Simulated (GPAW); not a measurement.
# AgBr (Fm-3m): how ε∞ follows the gap

The empty bands of AgBr (Fm-3m) are shifted up rigidly by Δ, and ε∞ is computed for each shift.

Symmetry: Fm-3m, No. 225, cubic system. The conventional cell has a = 5.740 Å, b = 5.740 Å, c = 5.740 Å, α = 90.00°, β = 90.00°, γ = 90.00°. Ag on site a is surrounded by 6 Br at 2.87 Å. Br on site b is surrounded by 6 Ag at 2.87 Å.

Method: GPAW 26.7.0, PBE, RPA, k-mesh 10×10×10, local fields up to 50 eV, Lorentzian half width 0.15 eV.

Launch of the response step: `OMP_NUM_THREADS=1 python df.py`. The series took 2.7 min in all, its band step included, on 1 thread of Arm Neoverse V1, with other jobs on the host.

| Δ (eV) | ε∞ |
| --- | --- |
| 0.00 | 5.780 |
| 0.40 | 5.456 |
| 0.80 | 5.179 |
| 1.20 | 4.939 |
| 1.60 | ? |
| 2.00 | 4.542 |

With one effective transition at E₀ and fixed dipole strength, ε∞ − 1 = A/(E₀ + Δ), so 1/(ε∞ − 1) is linear in Δ.

Working, on the rows shown:

| x = Δ (eV) | y = 1/(ε∞ − 1) |
| --- | --- |
| 0 | 0.209205 |
| 0.4 | 0.224417 |
| 0.8 | 0.239292 |
| 1.2 | 0.253872 |
| 2 | 0.282326 |

Means: x̄ = 0.88, ȳ = 0.24182. Σ(x − x̄)(y − ȳ) = 0.08648, Σ(x − x̄)² = 2.368. Slope = 0.08648 / 2.368 = 0.03652; intercept = ȳ − slope · x̄ = 0.20968. Turned back into ε∞, the line misses the rows shown by at most 0.011.

**Question.** Fill in the last column of the withheld row.

**Answer.** At x = 1.6 the line gives y = 0.26812, that is 4.730. The run gave 4.728, so the interpolation is off by 0.0017, 0.1 % of the range in the table.

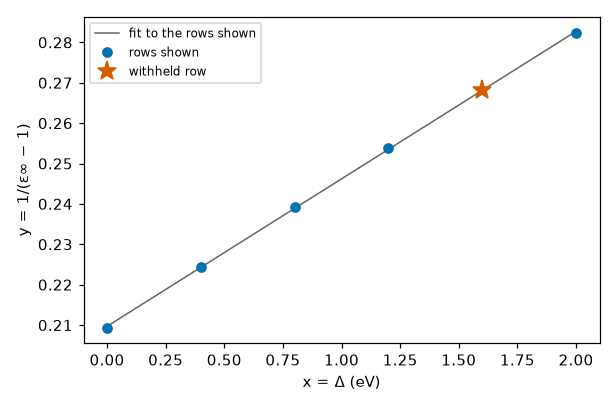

Refitted with all rows, the slope is 0.03655 and the intercept 0.20968. These give E₀ = intercept/slope = 5.7 eV, far above the least direct gap of 2.62 eV: most of the screening comes from transitions well over the edge. Over the first step ε∞ falls by 14 % per eV. The cell comes from an older database entry, whose edges can be off by a per cent or so. Excitons are left out; PBE gaps are as a rule too small. The values come from a sum over the points of one k-mesh and carry its error, which grows as the direct gap shrinks. This version of GPAW has incomplete matrix elements in the optical limit, which can lower ε − 1 by up to a tenth where first-row anions or d states rule. Spin-orbit coupling is left out.
